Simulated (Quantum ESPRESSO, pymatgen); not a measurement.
## How much do settings move the PBE cell of SrTiO3?

A determination of SrTiO3 (doi:10.1007/s002690000103, 2000; from the Crystallography Open Database) has the symmetry Pm-3m by its coordinates and, in the standard setting, a = 3.9053 Å; the temperature isn't stated. Of 2 other database entries left by a screen for date, conditions and known doubts (one for each paper, copies merged, outliers from papers on other subjects dropped), 2 agree within 0.3 % on the edges; their volumes differ by -0.5 to 0.0 %. An edge of 3.905 Å at 300 K is reported in pmc:4588568. The database also has entries of this formula in I4/mcm, which weren't examined. The runs start from another database entry of the same phase, one of these (a = 3.8990 Å). The calculations give a static lattice, without the thermal and zero-point expansion that the measured cell holds, so a cell somewhat smaller than measured can be the better one. Before PBE is judged against this, how far do numerical settings move its result?

Calculated with Quantum ESPRESSO 7.5; plane-wave DFT, scalar-relativistic, without spin-orbit coupling; levels PBE, program as each step says.

## 1. Starting point

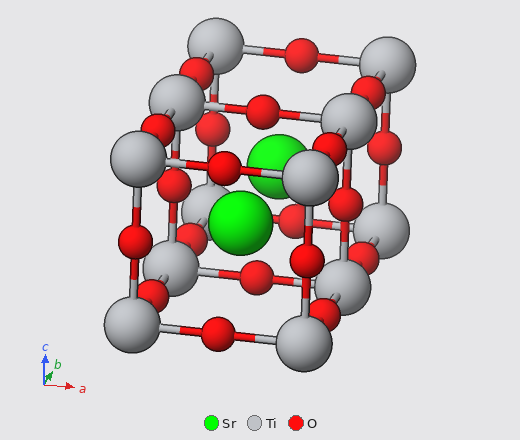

Start, viewed slightly off an axis; strontium green, titanium light grey, oxygen red. 1×2×1 cells are drawn. Some periodic images of atoms are drawn too.

## 2. PBE, the base run (Quantum ESPRESSO, GBRV 1.5 ultrasoft)

PBE is the base level; it sets the cell against which the other runs are read. The cutoff is 544 eV.

Contents of pw.in:

```
&control
  calculation = 'vc-relax'
  pseudo_dir = './'
  outdir = './tmp'
  disk_io = 'none'
  tstress = .true.
  tprnfor = .true.
  forc_conv_thr = 3.89e-04
  etot_conv_thr = 1.0e-4
  nstep = 60
/
&system
  ibrav = 0
  nat = 5
  ntyp = 3
  ecutwfc = 40
  ecutrho = 240
  occupations = 'smearing'
  smearing = 'fd'
  degauss = 0.00367
/
&electrons
  conv_thr = 2.5e-08
  mixing_beta = 0.4
  electron_maxstep = 120
/
&ions
/
&cell
  press_conv_thr = 0.15
/
ATOMIC_SPECIES
  Sr 87.620 sr_pbe_v1.uspp.F.UPF
  Ti 47.867 ti_pbe_v1.4.uspp.F.UPF
  O 15.999 o_pbe_v1.2.uspp.F.UPF
CELL_PARAMETERS angstrom
  3.89900000 0.00000000 0.00000000
  0.00000000 3.89900000 0.00000000
  0.00000000 0.00000000 3.89900000
ATOMIC_POSITIONS crystal
  Sr 0.50000000 0.50000000 0.50000000
  Ti 0.00000000 0.00000000 0.00000000
  O 0.50000000 0.00000000 0.00000000
  O 0.00000000 0.50000000 0.00000000
  O 0.00000000 0.00000000 0.50000000
K_POINTS automatic
  7 7 7 0 0 0
```

Command:

```sh
$ OMP_NUM_THREADS=1 mpirun -n 4 pw.x -nk 4 -in pw.in > pw.x.log
```

The program printed:

```text
Program PWSCF v.7.5 starts

     This program is part of the open-source Quantum ESPRESSO suite
     for quantum simulation of materials; please cite
         "P. Giannozzi et al., J. Phys.:Condens. Matter 21 395502 (2009);
         "P. Giannozzi et al., J. Phys.:Condens. Matter 29 465901 (2017);
         "P. Giannozzi et al., J. Chem. Phys. 152 154105 (2020);
          URL
     in publications or presentations arising from this work. More details at

     Parallel version (MPI & OpenMP), running on       4 processor cores
     Number of MPI processes:                 4
     Threads/MPI process:                     1

     MPI processes distributed on     1 nodes
     89818 MiB available memory on the printing compute node when the environment starts

     Current dimensions of program PWSCF are:
     Max number of different atomic species (ntypx) = 10
     Max number of k-points (npk) =  40000
     Max angular momentum in pseudopotentials (lmaxx) =  4
     Message from routine setup:
     using ibrav=0 with symmetry is DISCOURAGED, use correct ibrav instead

     K-points division:     npool     =       4
     Subspace diagonalization in iterative solution of the eigenvalue problem:
     a serial algorithm will be used

     G-vector sticks info
     --------------------
     sticks:   dense  smooth     PW     G-vecs:    dense   smooth      PW
     Sum        1041     681    213                25269    13613    2301

     Using Slab Decomposition

     bravais-lattice index     =            0
     lattice parameter (alat)  =       7.3680  a.u.
     unit-cell volume          =     399.9966 (a.u.)^3
     number of atoms/cell      =            5
     number of atomic types    =            3
     number of electrons       =        40.00
     number of Kohn-Sham states=           24
     kinetic-energy cutoff     =      40.0000  Ry
     charge density cutoff     =     240.0000  Ry
     scf convergence threshold =      2.5E-08
     mixing beta               =       0.4000
     number of iterations used =            8  plain     mixing
     energy convergence thresh.=      1.0E-04
     force convergence thresh. =      3.9E-04
     press convergence thresh. =      1.5E-01
     Exchange-correlation= SLA  PW   PBE  PBE
                           (   1   4   3   4   0   0   0)
     nstep                     =           60

     celldm(1)=   7.368042  celldm(2)=   0.000000  celldm(3)=   0.000000
     celldm(4)=   0.000000  celldm(5)=   0.000000  celldm(6)=   0.000000

     crystal axes: (cart. coord. in units of alat)
               a(1) = (   1.000000   0.000000   0.000000 )
               a(2) = (   0.000000   1.000000   0.000000 )
               a(3) = (   0.000000   0.000000   1.000000 )

     reciprocal axes: (cart. coord. in units 2 pi/alat)
               b(1) = (  1.000000  0.000000  0.000000 )
               b(2) = (  0.000000  1.000000  0.000000 )
               b(3) = (  0.000000  0.000000  1.000000 )

     PseudoPot. # 1 for Sr read from file:
     ./sr_pbe_v1.uspp.F.UPF
     Pseudo is Ultrasoft + core correction, Zval = 10.0
     Generated by new atomic code, or converted to UPF format
     Using radial grid of  883 points,  6 beta functions with:
                l(1) =   0
                l(2) =   0
                l(3) =   1
                l(4) =   1
                l(5) =   2
                l(6) =   2
     Q(r) pseudized with  6 coefficients,  rinner =    1.400   1.400   1.400
                                                       1.400   1.400

     PseudoPot. # 2 for Ti read from file:
     ./ti_pbe_v1.4.uspp.F.UPF
     Pseudo is Ultrasoft + core correction, Zval = 12.0
     Generated by new atomic code, or converted to UPF format
     Using radial grid of  851 points,  6 beta functions with:
                l(1) =   0
                l(2) =   0
                l(3) =   1
                l(4) =   1
[...]
Q(r) pseudized with  6 coefficients,  rinner =    1.000   1.000   1.000
                                                       1.000   1.000

     PseudoPot. # 3 for O  read from file:
     ./o_pbe_v1.2.uspp.F.UPF
     Pseudo is Ultrasoft + core correction, Zval =  6.0
     Generated by new atomic code, or converted to UPF format
     Using radial grid of  737 points,  5 beta functions with:
[...]
Q(r) pseudized with  8 coefficients,  rinner =    0.900   0.900   0.900
                                                       0.900   0.900

     atomic species   valence    mass     pseudopotential
     Sr               10.00    87.62000     Sr( 1.00)
     Ti               12.00    47.86700     Ti( 1.00)
     O                 6.00    15.99900     O ( 1.00)

     48 Sym. Ops., with inversion, found

   Cartesian axes

     site n.     atom                  positions (alat units)
         1        Sr     tau(   1) = (   0.5000000   0.5000000   0.5000000  )
         2        Ti     tau(   2) = (   0.0000000   0.0000000   0.0000000  )
         3        O      tau(   3) = (   0.5000000   0.0000000   0.0000000  )
         4        O      tau(   4) = (   0.0000000   0.5000000   0.0000000  )
         5        O      tau(   5) = (   0.0000000   0.0000000   0.5000000  )

[...]
Using radial grid of  883 points,  6 beta functions with:
[...]
Q(r) pseudized with  6 coefficients,  rinner =    1.400   1.400   1.400
                                                       1.400   1.400

     PseudoPot. # 2 for Ti read from file:
     ./ti_pbe_v1.4.uspp.F.UPF
     Pseudo is Ultrasoft + core correction, Zval = 12.0
     Generated by new atomic code, or converted to UPF format
     Using radial grid of  851 points,  6 beta functions with:
[...]
Q(r) pseudized with  6 coefficients,  rinner =    1.000   1.000   1.000
                                                       1.000   1.000

     PseudoPot. # 3 for O  read from file:
     ./o_pbe_v1.2.uspp.F.UPF
     Pseudo is Ultrasoft + core correction, Zval =  6.0
     Generated by new atomic code, or converted to UPF format
     Using radial grid of  737 points,  5 beta functions with:
                l(1) =   0
                l(2) =   0
                l(3) =   1
                l(4) =   1
                l(5) =   2
     Q(r) pseudized with  8 coefficients,  rinner =    0.900   0.900   0.900
                                                       0.900   0.900

     atomic species   valence    mass     pseudopotential
     Sr               10.00    87.62000     Sr( 1.00)
     Ti               12.00    47.86700     Ti( 1.00)
     O                 6.00    15.99900     O ( 1.00)

     48 Sym. Ops., with inversion, found

   Cartesian axes

     site n.     atom                  positions (alat units)
         1        Sr     tau(   1) = (   0.5049799   0.5049799   0.5049799  )
         2        Ti     tau(   2) = (   0.0000000   0.0000000   0.0000000  )
         3        O      tau(   3) = (   0.5049799   0.0000000   0.0000000  )
         4        O      tau(   4) = (   0.0000000   0.5049799   0.0000000  )
         5        O      tau(   5) = (   0.0000000   0.0000000   0.5049799  )

     number of k points=    20  Fermi-Dirac smearing, width (Ry)=  0.0037
     [... k-point list left out ...]

     Dense  grid:    25725 G-vectors     FFT dimensions: (  40,  40,  40)

     Smooth grid:    13997 G-vectors     FFT dimensions: (  30,  30,  30)

     Estimated max dynamical RAM per process >      50.37 MB

     Estimated total dynamical RAM >     182.63 MB

     Check: negative core charge=   -0.000007

     Initial potential from superposition of free atoms

     starting charge      38.9663, renormalised to      40.0000

[...]
Starting wfcs are   35 randomized atomic wfcs

[...]
per-process dynamical memory:    50.5 Mb

     Self-consistent Calculation

[...]
total energy              =    -287.01382414 Ry
[...]
iteration #  9     ecut=    40.00 Ry     beta= 0.40
     Davidson diagonalization with overlap
     ethr =  5.59E-09,  avg # of iterations =  3.9

[...]
total cpu time spent up to now is       16.7 secs

     total energy              =    -287.01382477 Ry
     estimated scf accuracy    <       0.00000074 Ry

     iteration # 10     ecut=    40.00 Ry     beta= 0.40
     Davidson diagonalization with overlap
     ethr =  1.85E-09,  avg # of iterations =  2.0

[...]
total cpu time spent up to now is       17.0 secs

     total energy              =    -287.01382478 Ry
     estimated scf accuracy    <       0.00000017 Ry

     iteration # 11     ecut=    40.00 Ry     beta= 0.40
     Davidson diagonalization with overlap
     ethr =  4.28E-10,  avg # of iterations =  3.1

     negative rho (up, down):  6.753E-02 0.000E+00

     total cpu time spent up to now is       17.4 secs

     total energy              =    -287.01382482 Ry
     estimated scf accuracy    <          6.6E-09 Ry

     iteration # 12     ecut=    40.00 Ry     beta= 0.40
     Davidson diagonalization with overlap
     ethr =  1.66E-11,  avg # of iterations =  3.5

     negative rho (up, down):  6.753E-02 0.000E+00

     total cpu time spent up to now is       17.8 secs

     total energy              =    -287.01382482 Ry
     estimated scf accuracy    <          2.7E-09 Ry

     iteration # 13     ecut=    40.00 Ry     beta= 0.40
     Davidson diagonalization with overlap
     ethr =  6.71E-12,  avg # of iterations =  1.8

     negative rho (up, down):  6.753E-02 0.000E+00

     total cpu time spent up to now is       18.2 secs

     End of self-consistent calculation
     [... eigenvalues left out ...]
     the Fermi energy is    10.6321 ev

!    total energy              =    -287.01382482 Ry
     estimated scf accuracy    <          2.3E-10 Ry
     smearing contrib. (-TS)   =      -0.00000000 Ry
     internal energy E=F+TS    =    -287.01382482 Ry

     The total energy is F=E-TS. E is the sum of the following terms:
     one-electron contribution =     -79.46152502 Ry
     hartree contribution      =      61.59723802 Ry
     xc contribution           =     -58.41461704 Ry
     ewald contribution        =    -210.73492078 Ry

     convergence has been achieved in  13 iterations

     negative rho (up, down):  6.753E-02 0.000E+00

     Forces acting on atoms (cartesian axes, Ry/au):

     atom    1 type  1   force =     0.00000000    0.00000000    0.00000000
     atom    2 type  2   force =     0.00000000    0.00000000    0.00000000
     atom    3 type  3   force =     0.00000000    0.00000000    0.00000000
     atom    4 type  3   force =     0.00000000    0.00000000    0.00000000
     atom    5 type  3   force =     0.00000000    0.00000000    0.00000000

     Total force =     0.000000     Total SCF correction =     0.000000

     Computing stress (Cartesian axis) and pressure

     negative rho (up, down):  6.753E-02 0.000E+00
          total   stress  (Ry/bohr**3)                   (kbar)     P=        0.41
   0.00000282   0.00000000   0.00000000            0.41        0.00        0.00
   0.00000000   0.00000282   0.00000000            0.00        0.41        0.00
   0.00000000   0.00000000   0.00000282            0.00        0.00        0.41

     Message from routine punch:
     Nothing written, as per user request (disk_io='none')

     [... timings left out ...]
=------------------------------------------------------------------------------=
   JOB DONE.
=------------------------------------------------------------------------------=
```

It took 19 s on 4 MPI ranks of Arm Neoverse V1, shared host; peak memory 0.35 GiB; 77 s of CPU time.

The steps of the relaxation:

```csv
step,energy less that of the first step (eV),largest force (eV/Å),volume (Å³)
1,0.0000,0.0000,59.27
2,-0.0294,0.0000,60.93
3,-0.0296,0.0000,61.06
4,-0.0308,0.0000,61.06
```

```csv
"conventional cell, symmetrised",before,after,change
a (Å),3.899,3.938,+1.0 %
b (Å),3.899,3.938,+1.0 %
c (Å),3.899,3.938,+1.0 %
volume (Å³/atom),11.85,12.21,+3.0 %
```

The relaxed structure:

```
Sr Ti O
1.0
     3.93783    0.00000    0.00000
     0.00000    3.93783    0.00000
     0.00000    0.00000    3.93783
Sr Ti O
1 1 3
Cartesian
  1.9689 1.9689 1.9689
  0.0000 0.0000 0.0000
  1.9689 0.0000 0.0000
  0.0000 1.9689 0.0000
  0.0000 0.0000 1.9689
```

Quantum ESPRESSO ends a cell relaxation with one calculation on a basis chosen anew, whose energy isn't comparable with those of the walk. The program keeps the symmetry of the start, so no distortion to lower symmetry was tested.

Conventional cell: a = 3.9378 Å (+0.83 %); volume 12.212 Å³ an atom.

PBE: volume error +2.5 %.

## 3. PBE, k-mesh 4×4×4

This run takes the base input with another k-mesh, to see whether the cell has converged in Brillouin-zone sampling.

pw.in, as its differences from that of step 2:

```diff
@@ -46,2 +46,2 @@
 K_POINTS automatic
-  7 7 7 0 0 0
+  4 4 4 0 0 0
```

The program printed:

```text
[banner, memory and clock lines left out]
Program PWSCF v.7.5 starts

          URL

     Message from routine setup:
     using ibrav=0 with symmetry is DISCOURAGED, use correct ibrav instead

     G-vector sticks info

     bravais-lattice index     =            0
     lattice parameter (alat)  =       7.3680  a.u.
     unit-cell volume          =     399.9966 (a.u.)^3
     number of atoms/cell      =            5
[...]
Computing stress (Cartesian axis) and pressure

     negative rho (up, down):  6.753E-02 0.000E+00
          total   stress  (Ry/bohr**3)                   (kbar)     P=        0.43
[...]
0.00000000   0.00000293   0.00000000            0.00        0.43        0.00
   0.00000000   0.00000000   0.00000293            0.00        0.00        0.43

     Message from routine punch:
     Nothing written, as per user request (disk_io='none')

     [... timings left out ...]
[key lines of the parts left out:]
!    total energy              =    -287.01255675 Ry
the Fermi energy is    10.6311 ev
convergence has been achieved in  12 iterations
```

Run time: 14 s. Hardware: 4 MPI ranks; peak memory 0.35 GiB.

Conventional cell: a = 3.9381 Å (+0.84 %); volume 12.215 Å³ an atom.

PBE, k-mesh 4×4×4: volume error +2.5 %, against +2.5 % for PBE; the edges move by 0.01 % at most.

## 4. PBE, cutoff 735 eV

This run takes the base input with another plane-wave cutoff, for wavefunctions and density alike. Stress converges more slowly with the basis than energy does, so cells feel a low cutoff first.

pw.in, as its differences from that of step 3:

```diff
@@ -15,4 +15,4 @@
   ntyp = 3
-  ecutwfc = 40
-  ecutrho = 240
+  ecutwfc = 54
+  ecutrho = 324
   occupations = 'smearing'
@@ -46,2 +46,2 @@
 K_POINTS automatic
-  4 4 4 0 0 0
+  7 7 7 0 0 0
```

The program printed:

```text
[banner, memory and clock lines left out]
Program PWSCF v.7.5 starts

          URL

     Message from routine setup:
     using ibrav=0 with symmetry is DISCOURAGED, use correct ibrav instead

     G-vector sticks info

     bravais-lattice index     =            0
     lattice parameter (alat)  =       7.3680  a.u.
     unit-cell volume          =     399.9966 (a.u.)^3
     number of atoms/cell      =            5
[...]
Computing stress (Cartesian axis) and pressure

     negative rho (up, down):  6.686E-02 0.000E+00
          total   stress  (Ry/bohr**3)                   (kbar)     P=        0.05
[...]
0.00000000   0.00000031   0.00000000            0.00        0.05        0.00
   0.00000000   0.00000000   0.00000031            0.00        0.00        0.05

     Message from routine punch:
     Nothing written, as per user request (disk_io='none')

     [... timings left out ...]
[key lines of the parts left out:]
!    total energy              =    -287.01556478 Ry
the Fermi energy is    10.6437 ev
convergence has been achieved in  13 iterations
```

Run time: 32 s. Hardware: 4 MPI ranks; peak memory 0.43 GiB.

Conventional cell: a = 3.9369 Å (+0.81 %); volume 12.204 Å³ an atom.

PBE, cutoff 735 eV: volume error +2.4 %, against +2.5 % for PBE; the edges move by 0.02 % at most.

## 5. PBE, cutoff 408 eV

This run takes the base input with another plane-wave cutoff, for wavefunctions and density alike. Stress converges more slowly with the basis than energy does, so cells feel a low cutoff first.

pw.in, as its differences from that of step 4:

```diff
@@ -15,4 +15,4 @@
   ntyp = 3
-  ecutwfc = 54
-  ecutrho = 324
+  ecutwfc = 30
+  ecutrho = 180
   occupations = 'smearing'
```

The program printed:

```text
[banner, memory and clock lines left out]
Program PWSCF v.7.5 starts

          URL

     Message from routine setup:
     using ibrav=0 with symmetry is DISCOURAGED, use correct ibrav instead

     G-vector sticks info

     bravais-lattice index     =            0
     lattice parameter (alat)  =       7.3680  a.u.
     unit-cell volume          =     399.9966 (a.u.)^3
     number of atoms/cell      =            5
[...]
Computing stress (Cartesian axis) and pressure

     negative rho (up, down):  6.988E-02 0.000E+00
          total   stress  (Ry/bohr**3)                   (kbar)     P=       -4.89
[...]
0.00000000  -0.00003323   0.00000000            0.00       -4.89        0.00
   0.00000000   0.00000000  -0.00003323            0.00        0.00       -4.89

     Message from routine punch:
     Nothing written, as per user request (disk_io='none')

     [... timings left out ...]
[key lines of the parts left out:]
!    total energy              =    -286.98254360 Ry
the Fermi energy is    11.2188 ev
convergence has been achieved in  13 iterations
```

The job ended after 12 s (4 MPI ranks; peak memory 0.28 GiB; 46 s of CPU time).

Conventional cell: a = 3.8866 Å (-0.48 %); volume 11.742 Å³ an atom.

The last calculation, on a fresh basis, leaves -0.49 GPa. That residue limits the comparison, and a cutoff test may show a larger error.

PBE, cutoff 408 eV: volume error -1.4 %, against +2.5 % for PBE; the edges move by 1.30 % at most.

[end of part 1 of 2]

[Logs are printed without paths, hosts, clocks, repeated set-up lines and the standing remarks that a program may print on its own settings, such as how far it seeks lower states.]

[Hosts, paths, dates, database ids (printed as entryN), source tags and the programs' standing remarks are cut or masked in the printed files.]

[Quantum ESPRESSO's closing line is left out.]
